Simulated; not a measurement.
# Band-structure calculation, with input and output: Sn$_{4}$SeS$_{3}$

System: Sn$_{4}$SeS$_{3}$ (Cm, 8 atoms in the cell).
Method: DFT PBE, scalar-relativistic, plane waves, PAW, no spin polarisation.

The structure was made by a generator, so it may or may not be a known phase. Figures and captions count atoms from 1; the log counts them from 0 in places.

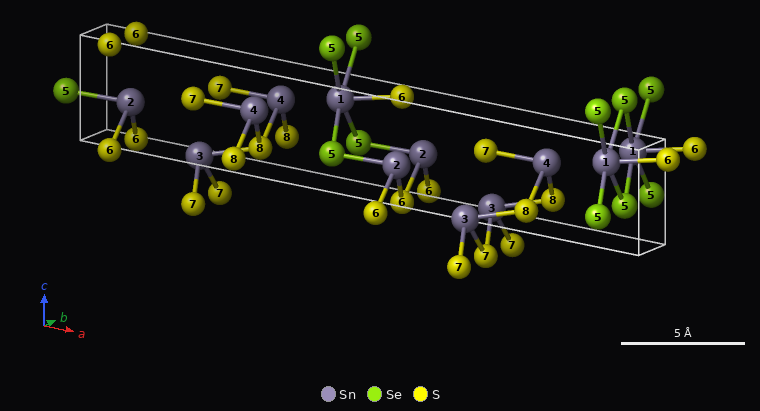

**Figure 1.** The structure (ball-and-stick view of the cell 2 times as large as that of the calculation, set on its symmetry axes, seen slightly off an axis; bonded neighbours outside the cell are drawn too; atoms are numbered from 1 in the order of the input). Near neighbours in the crystal (not all of them lie inside the picture): Sn has 1 S at 2.62 Å and 4 Se at 2.89 to 3.11 Å; Sn has 2 S at 2.73 Å and 1 Se at 2.76 Å; Sn has 3 S at 2.61 to 2.73 Å; Se has 5 Sn at 2.76 to 3.11 Å; S has 3 Sn at 2.61 to 2.73 Å.

### Input
```yaml
crystal:
  lattice:
    - [12.0183804081, -2.0598936966, 0.0086034896]
    - [12.0183804081, 2.0598936966, 0.0086034896]
    - [-0.7303139767, 0.0, 4.277221851]
  atoms:
    - { symbol: Sn, position: [0.0574498826, 0.0574498826, 0.1758931315] }
    - { symbol: Sn, position: [0.4333858056, 0.4333858056, 0.6152592099] }
    - { symbol: Sn, position: [0.310017745, 0.310017745, 0.9895498503] }
    - { symbol: Sn, position: [0.6881439028, 0.6881439028, 0.3752015445] }
    - { symbol: Se, position: [0.5487473329, 0.5487473329, 0.6333487594] }
    - { symbol: S, position: [0.9471155814, 0.9471155814, 0.0335017538] }
    - { symbol: S, position: [0.7973965116, 0.7973965116, 0.3823817005] }
    - { symbol: S, position: [0.2010775948, 0.2010775948, 0.7948640499] }
basis:
  ecutwfc: 420
kpoints:
  mp_grid: { grid: [8, 8, 6] }
  band_path:
    path:
      - [[0.0, 0.0, 0.0], [-0.25755635, 0.25755635, 0.0]]
      - [[0.25755635, 0.74244365, 0.0], [0.5, 0.5, 0.0], [0.0, 0.0, 0.0], [0.5, 0.5, -0.5], [0.25054068, 0.74945932, -0.5]]
      - [[-0.25054068, 0.25054068, -0.5], [0.0, 0.0, -0.5], [0.0, 0.0, 0.0]]
      - [[0.0, 0.5, -0.5], [0.0, 0.0, 0.0], [0.0, 0.5, 0.0]]
    npoints: 14
hamiltonian:
  xc: pbe
scf:
  occupations: { method: gaussian, width: 0.02 }
  n_extra_bands: 20
output:
  forces: true
  stress: true
  eigenvalues: true
  populations: true
  dos: { projected: true, de: 0.02, nscf_kmesh: { grid: [12, 12, 9] } }
  bader: true
  write_density: true
  write_potential: true
  elf: true
  volumetric_format: npy
```

Machine: 1 thread of Intel Xeon (Granite Rapids), 128 GiB of memory available, shared host.

Command:
```bash
dft run input.yaml --threads 1 --pin off --max-ram 2560MiB --backend cpu --events-out ev --progress --plain --runs-dir out
```

### What the program printed
```
basis.fft_grid_basis auto: the FFT boxes are laid along the combinations [[1, -1, 0], [0, 1, 0], [0, 0, 1]] of the cell's own vectors, 4.120, 12.194 and 4.339 Å long. The dense box has 30×90×30 points. Along the cell's own vectors, as sized, it would have 90×90×30, 3.00 times as many. Of the 2 symmetry operations that the crystal satisfies within crystal.symmetry.tolerance (time reversal apart; of a slab, those that keep its plane) the dense box along the cell's own vectors carries 2, and the one as laid loses 1 of those. basis.fft_grid_basis: typed keeps the cell's own vectors: state it where this run's energies or levels are differenced outside the engine with another run's, or held beside a run that keeps those vectors. Those combinations have planes normal to reciprocal vector 3, as the cell's own vectors have. Each planar average written beside output.write_density, output.write_potential has a row for each plane of the box: 30. The volumetric files lie along those combinations, not along the cell's own vectors: a cube or XSF file states them, and fields.json those of NumPy files.
scf.n_extra_bands = 20 over 45 filled bands (N_el = 90.0): the run solves 65 bands
Engine: dft, x86_64-unknown-linux-gnu
Pseudopotentials: kind: paw
Pseudopotential: Sn, paw, valence charge 14, recommended cutoff 420 eV (normal), Sn.paw
Pseudopotential: Se, paw, valence charge 16, recommended cutoff 420 eV (normal), Se.paw
Pseudopotential: S, paw, valence charge 6, recommended cutoff 420 eV (normal), S.paw
Functional definition: PBE
  parameter kappa = 0.804
  parameter beta = 0.06672455060314922
  exchange = pbe_x(kappa = kappa, mu = beta*pi^2/3)
  correlation = pbe_c(beta = beta)
Crystal: 8 atoms, lattice volume = 211.805 Å³
Basis set: ecut = 420 eV, 4109 PW (Γ), FFT grids on a1−a2, a2, a3, exchange–correlation on 60×180×60 points (8 copies of the dense FFT grid, shifted against one another)
Bands: 65, of which v1, the nominal top of the filled ones, is band 45 counted from 1 (44 counted from 0)
Symmetry: 2 space group operations
Space group: Cm (ITA 8), of the structure as read, at distance tolerance 6.0e-5 Å
k-points: 114 of 384 (time reversal used)
Non-local potential: Sn, projectors of the file, l = 0: 2, l = 1: 2, l = 2: 2, l = 3: 2
Non-local potential: Se, projectors of the file, l = 0: 2, l = 1: 2, l = 2: 3, l = 3: 1
Non-local potential: S, projectors of the file, l = 0: 2, l = 1: 2, l = 2: 2
PAW form: soft (Blöchl's): semilocal exchange-correlation on the pseudo side does not see the compensation charge
PAW one-centre angular grid: Sn, 590 points (default); XC on 64 Gauss nodes
PAW one-centre angular grid: Se, 590 points (default); XC on 64 Gauss nodes
PAW one-centre angular grid: S, 110 points (default); XC on 64 Gauss nodes
Initial density: superposition of atomic densities (neutral atoms: chi_scale 0, normalization atom), corrected by the library's trained network
Initial wavefunctions: pseudopotential atomic-orbital guess
Functional: x = pbe(κ = 0.804, μ = 0.2195149727645171), c = pbe(β = 0.06672455060314922)
SCF iter   1: F=—  HF=-32275.617345 eV  |F-HF|=—  |Δ(HF+E_count)|=         —  Δρ=1.51e-3  dr2=1.50e-2  ethr=1.77e-3  ⟨swp⟩=6.2  Hψ=31213  notcnv=0  defer=858
preconditioner: auto → Resta (q_TF=auto, 2.366 Å⁻¹)  ε∞=2.5  [insulator: Δε(μ)=0.652 eV  Ē_g=18.480 eV  σ=0.020 eV  W_gap=1.00  n_scr=54 (ndim 8)  ℏωp=22.8 eV  f_vac=0.000  D(μ)=0.00/eV (n_scr^D=0)  ε∞_Penn≈2.5]
SCF iter   2: F=—  HF=-32275.613780 eV  |F-HF|=—  |Δ(HF+E_count)|=   3.56e-3  Δρ=7.70e-4  dr2=2.06e-3  ethr=1.67e-5  ⟨swp⟩=2.7  Hψ=13688  notcnv=0  defer=1541
SCF iter   3: F=—  HF=-32275.613900 eV  |F-HF|=—  |Δ(HF+E_count)|=   1.20e-4  Δρ=2.87e-4  dr2=3.51e-4  ethr=2.29e-6  ⟨swp⟩=3.0  Hψ=11028  notcnv=0  defer=1541
SCF iter   4: F=—  HF=-32275.613950 eV  |F-HF|=—  |Δ(HF+E_count)|=   4.92e-5  Δρ=8.71e-5  dr2=2.17e-5  ethr=3.90e-7  ⟨swp⟩=2.0  Hψ=7272  notcnv=0  defer=1541
SCF iter   5: F=—  HF=-32275.614057 eV  |F-HF|=—  |Δ(HF+E_count)|=   1.08e-4  Δρ=2.22e-5  dr2=2.09e-6  ethr=2.41e-8  ⟨swp⟩=2.0  Hψ=10979  notcnv=0  defer=1541
SCF iter   6: F=—  HF=-32275.614057 eV  |F-HF|=—  |Δ(HF+E_count)|=   7.08e-8  Δρ=8.26e-6  dr2=2.21e-7  ethr=2.32e-9  ⟨swp⟩=2.0  Hψ=10998  notcnv=0  defer=1541
SCF iter   7: F=-32275.614057 eV  HF=-32275.614057 eV  |F-HF|=5.85e-9  |Δ(HF+E_count)|=   1.04e-7  Δρ=2.20e-6  dr2=1.54e-8  ethr=1.11e-10  ⟨swp⟩=18.3  Hψ=57374  notcnv=0
SCF 1 converged in 7 iterations: F = -32275.614057 eV  dr2 = 1.54e-8
  greatest PAW one-centre occupation: 1.000 electrons in one spin orbital (limit 2), on the Se atom at site 4 (counted from 0), in its partial waves of l = 2
```

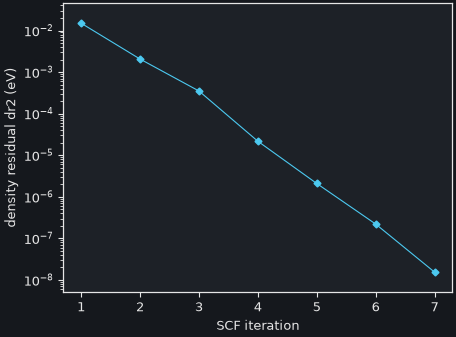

**Figure 2.** Convergence of the self-consistent field: density residual dr2 against the SCF iteration. The residual falls at every step.

```
NSCF: frozen V_eff on 130 k-points
NSCF: frozen V_eff on 355 k-points
SCF converged after 7 iterations
Free energy (F): -32275.614057 eV
Harris-Foulkes:  -32275.614057 eV  (|F-HF|=5.85e-9)
Internal energy: -32275.614057 eV  (E = F + TS)
E sigma→0 (E₀):  -32275.614057 eV
Fermi energy:    7.956451 eV
--- Per-component energies (eV) ---
  E_band       = -847.461207
  E_kinetic    = 1176.414519
  E_local      = -7474.863290  (includes V_loc(G=0)·N_el)
  E_nonlocal   = -641.126339
  E_hartree    = 4017.435264
  E_xc         = -1926.679945
  E_vxc        = -744.244364  (∫ρ·V_xc dr)
  E_paw        = -20246.154135  (= ΣΔE_a)
  E_vpaw       = -1198.517681  (= ΣTr[D̂ρ^β])
  E_aug_tail   = -0.000580  (compensation charges beyond the density's cutoff)
  E_ewald      = -7180.639551
  E_smearing   = -0.000000  (= −TS)
  E_closure    = -0.000000  (closes the sum)
  Σ components = -32275.614057   (vs F -32275.614057, Δ=0.00e0)
--- Forces (eV/Å), atoms counted from 1 ---
  atom   1  Sn    -0.00057278    -0.00000000    -0.00255587
  atom   2  Sn     0.00388498    -0.00000000     0.00189318
  atom   3  Sn    -0.00043113     0.00000000     0.00209480
  atom   4  Sn     0.00044676    -0.00000000     0.00176554
  atom   5  Se    -0.00221365     0.00000000     0.00162660
  atom   6  S     -0.00001162    -0.00000000    -0.00076983
  atom   7  S      0.00226213    -0.00000000    -0.00215488
  atom   8  S     -0.00336320     0.00000000    -0.00193120
  max |Σ_I F_I| component: 3.17e-5 eV/Å
--- Stress (GPa, compression-positive) ---
        0.000519       0.000000      -0.004152
        0.000000       0.002016      -0.000000
       -0.004152      -0.000000      -0.001734
  P = ⅓ Tr σ = 0.0003 GPa (0.003 kbar)
--- Band table (eV; the first three rows and the last of 114) ---
  k-point 0: bands = ["-39.5986", "-39.5969", "-39.5879", "-39.5702", "-39.5695", "-13.7045", "-13.6911", "-13.6886", "-13.6857", "-13.6768", "-13.6734", "-13.6715", "-13.6552", "-13.6439", "-13.6394", "-13.6379", "-13.6299", "-13.6246", "-13.6205", "-13.6168", "-13.6106", "-13.6068", "-13.5907", "-13.5659", "-13.5622", "-5.9222", "-5.7313", "-4.7137", "-4.4111", "0.5981", "1.5259", "2.4067", "2.8389", "3.0086", "4.2531", "4.2614", "4.3807", "4.4633", "4.9218", "5.5113", "5.5816", "5.7612", "6.0536", "6.9949", "7.1260", "8.2700", "10.2483", "10.5310", "11.1151", "11.6125", "11.6543", "11.8507", "12.0250", "12.2564", "12.8801", "13.0561", "13.4670", "13.5545", "13.9616", "14.1936", "14.6005", "15.1816", "15.2765", "15.3550", "15.4514"]
  k-point 1: bands = ["-39.5985", "-39.5969", "-39.5879", "-39.5702", "-39.5695", "-13.7032", "-13.6922", "-13.6877", "-13.6849", "-13.6783", "-13.6728", "-13.6702", "-13.6539", "-13.6440", "-13.6370", "-13.6367", "-13.6292", "-13.6240", "-13.6221", "-13.6163", "-13.6116", "-13.6090", "-13.5890", "-13.5659", "-13.5630", "-5.7952", "-5.6191", "-4.6994", "-4.4465", "0.3377", "1.1274", "1.9631", "2.2435", "3.0501", "4.4160", "4.5633", "4.6322", "4.8218", "5.0560", "5.5613", "5.8770", "6.0855", "6.5205", "6.8483", "7.0272", "8.5854", "9.7353", "10.3249", "10.7857", "10.9552", "11.2439", "11.2496", "11.9799", "12.2154", "12.3530", "12.7422", "12.7724", "13.5831", "13.9046", "14.4785", "14.6093", "15.0744", "15.2475", "15.5792", "15.7633"]
  k-point 2: bands = ["-39.5985", "-39.5969", "-39.5879", "-39.5702", "-39.5695", "-13.7006", "-13.6945", "-13.6860", "-13.6844", "-13.6813", "-13.6754", "-13.6624", "-13.6509", "-13.6449", "-13.6347", "-13.6301", "-13.6285", "-13.6252", "-13.6232", "-13.6154", "-13.6147", "-13.6135", "-13.5850", "-13.5659", "-13.5646", "-5.4539", "-5.3178", "-4.7450", "-4.6038", "-0.0316", "0.6085", "1.0021", "1.3545", "3.5677", "4.8334", "5.0076", "5.0521", "5.1569", "5.5274", "5.5933", "6.0888", "6.3484", "6.6831", "7.1567", "7.5022", "8.7065", "9.2614", "9.4839", "9.9585", "10.0101", "10.4496", "10.5224", "10.9514", "11.4187", "11.7405", "12.0329", "13.0452", "14.3966", "14.4523", "15.1435", "15.3343", "15.5339", "15.8682", "16.3146", "16.3394"]
  k-point 113: bands = ["-39.5985", "-39.5969", "-39.5879", "-39.5702", "-39.5695", "-13.6992", "-13.6957", "-13.6853", "-13.6845", "-13.6828", "-13.6767", "-13.6575", "-13.6494", "-13.6459", "-13.6314", "-13.6308", "-13.6264", "-13.6242", "-13.6227", "-13.6204", "-13.6149", "-13.6144", "-13.5828", "-13.5660", "-13.5653", "-5.0845", "-4.9901", "-4.9649", "-4.8637", "-0.0868", "0.4754", "0.5782", "0.7910", "4.3670", "4.5906", "5.2712", "5.3057", "5.3293", "5.3763", "5.6203", "6.1491", "6.6195", "6.9177", "7.1227", "7.5970", "8.9124", "9.1507", "9.1737", "9.4854", "9.5878", "10.2422", "10.3745", "10.3908", "10.6934", "11.2552", "11.7850", "12.8809", "15.1851", "15.4968", "15.7859", "16.0803", "16.2578", "16.4911", "16.6561", "16.9006"]
--- Löwdin populations: 8 sites ---
  site symbol       q [e]
     0     Sn     13.6013
     1     Sn     13.5656
     2     Sn     13.5439
     3     Sn     13.5502
     4     Se     16.3101
     5      S      6.3853
     6      S      6.3847
     7      S      6.3871
  spilling = 0.003020 (of n_electrons = 90.000000)
--- Bader charges: 8 sites ---
  site symbol  charge [e]  shift [e]
     0     Sn      0.8889     0.0004
     1     Sn      0.9238     0.0006
     2     Sn      0.9645     0.0007
     3     Sn      0.9644     0.0007
     4     Se     -0.8463     0.0002
     5      S     -0.9665     0.0007
     6      S     -0.9657     0.0007
     7      S     -0.9632     0.0007
  estimated error of the sums over rays = 3.6e-4 e
```

### File bader_charges.tsv
```
# site	symbol	x_ang	y_ang	z_ang	partial_charge_e	electrons	volume_ang3	relative_density_drop	shared_charge_e	partial_wave_shift_e
# quadrature_error_electrons = 3.6e-4
0	Sn	1.2525	0.0000	0.7533	0.88893	49.11107	24.50	-	0.88893	0.00037
1	Sn	9.9679	0.0000	2.6391	0.92381	49.07619	24.80	-	0.92381	0.00059
2	Sn	6.7291	0.0000	4.2379	0.96453	49.03547	24.42	-	0.96453	0.00074
3	Sn	16.2667	0.0000	1.6167	0.96435	49.03565	24.77	-	0.96435	0.00071
4	Se	12.7276	0.0000	2.7184	-0.84633	34.84633	30.18	-	-0.84633	0.00023
5	S	22.7411	0.0000	0.1596	-0.96648	16.96648	27.58	-	-0.96648	0.00073
6	S	18.8876	0.0000	1.6493	-0.96566	16.96566	27.60	-	-0.96566	0.00075
7	S	4.2528	0.0000	3.4033	-0.96316	16.96316	27.96	-	-0.96316	0.00069
```

### File populations.tsv
```
# site	symbol	l	j	q
# orbitals = lowdin
# n_electrons = 90.000000
# spilling = 0.003020
0	Sn	0_5S	-	1.828711
0	Sn	1_5P	-	1.775059
0	Sn	2_4D	-	9.997578
1	Sn	0_5S	-	1.825172
1	Sn	1_5P	-	1.742961
1	Sn	2_4D	-	9.997472
2	Sn	0_5S	-	1.807225
2	Sn	1_5P	-	1.739536
2	Sn	2_4D	-	9.997145
3	Sn	0_5S	-	1.823578
3	Sn	1_5P	-	1.729254
3	Sn	2_4D	-	9.997334
4	Se	0_4S	-	1.816471
4	Se	1_4P	-	4.493839
4	Se	2_3D	-	9.999742
5	S	0_3S	-	1.782993
5	S	1_3P	-	4.602270
6	S	0_3S	-	1.779242
6	S	1_3P	-	4.605482
7	S	0_3S	-	1.779938
7	S	1_3P	-	4.607164
```

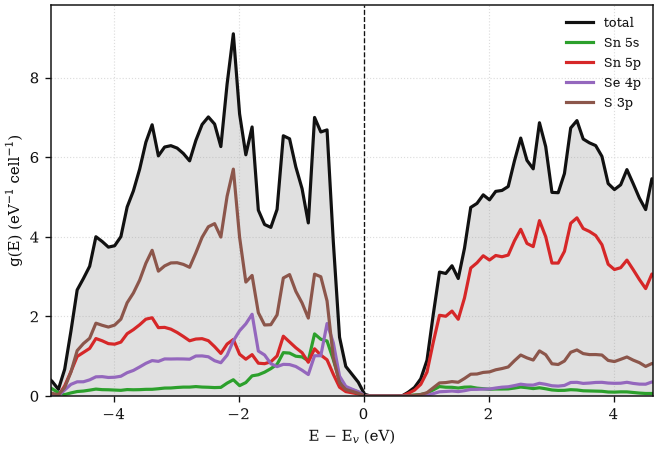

**Figure 3.** Density of states (projected on Löwdin-orthogonalised atomic shells), with energies from the valence-band top. There is a gap of 0.63 eV on the k-point mesh.

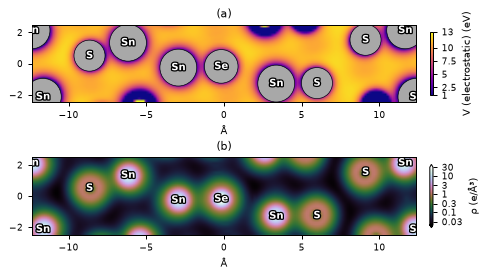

**Figure 4.** (a) electrostatic potential (local pseudopotential plus Hartree) felt by an electron; (b) valence pseudo-density on the (010) plane of the conventional cell. Grey discs, where drawn, cover atomic cores. Atoms in the plane: Sn, Se and S. Sn–S (2.61 Å): ρ at the midpoint is about 0.41 e/Å³. Sn–Se (2.76 Å): the density is about 0.36 e/Å³ at the midpoint. Away from the nuclei the density in this plane falls to 0.02 e/Å³ at its lowest. Outside the cores the potential energy rises away from the atoms and is highest about 2.0 Å from the nearest atoms; outside the discs it spans about 11 eV, and its zero is arbitrary. The fields are those of the smooth PAW valence density.

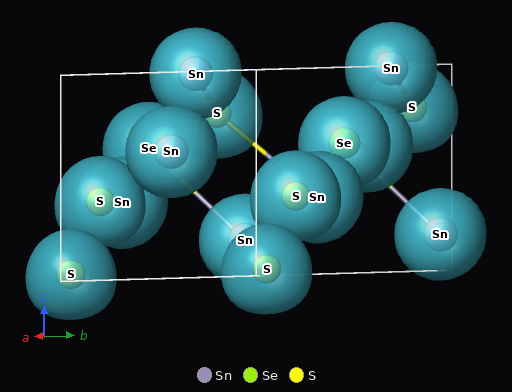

**Figure 5.** Isosurface of the valence charge density (pseudo) at 0.6 e/Å³ (cyan), seen along [110]. Sticks mark near contacts. The outline is the cell set on symmetry axes. At this value the density breaks into separate islands; it holds about 70 % of the electrons treated as valence (semicore included). It is pinched off along the Sn–S (2.61 Å), Sn–Se (2.76 Å), Sn–S (2.72 Å) and Sn–Se (2.89 Å) contacts. On the grid the lowest density along these lines, outside the cores, is 0.4 e/Å³ (Sn–S, 2.61 Å), 0.34 e/Å³ (Sn–Se, 2.76 Å), 0.32 e/Å³ (Sn–S, 2.72 Å) and 0.27 e/Å³ (Sn–Se, 2.89 Å).

### Key numbers

```json
{"quantity": "outcome", "value": "converged"}
{"quantity": "space group (tolerance 0.01 Å)", "value": "Cm (8)"}
{"quantity": "electrons treated", "value": "90"}
{"quantity": "free energy", "value": "−32275.6141 eV"}
{"quantity": "Fermi energy", "value": "7.956 eV"}
{"quantity": "gap on the k-point mesh", "value": "0.63 eV"}
{"quantity": "gap on the band path", "value": "0.62 eV"}
{"quantity": "pressure", "value": "0.00 GPa"}
{"quantity": "largest force (length of the vector)", "value": "0.004 eV/Å"}
{"quantity": "wall time", "value": "6.6 min"}
{"quantity": "peak memory", "value": "1.8 GiB"}
```
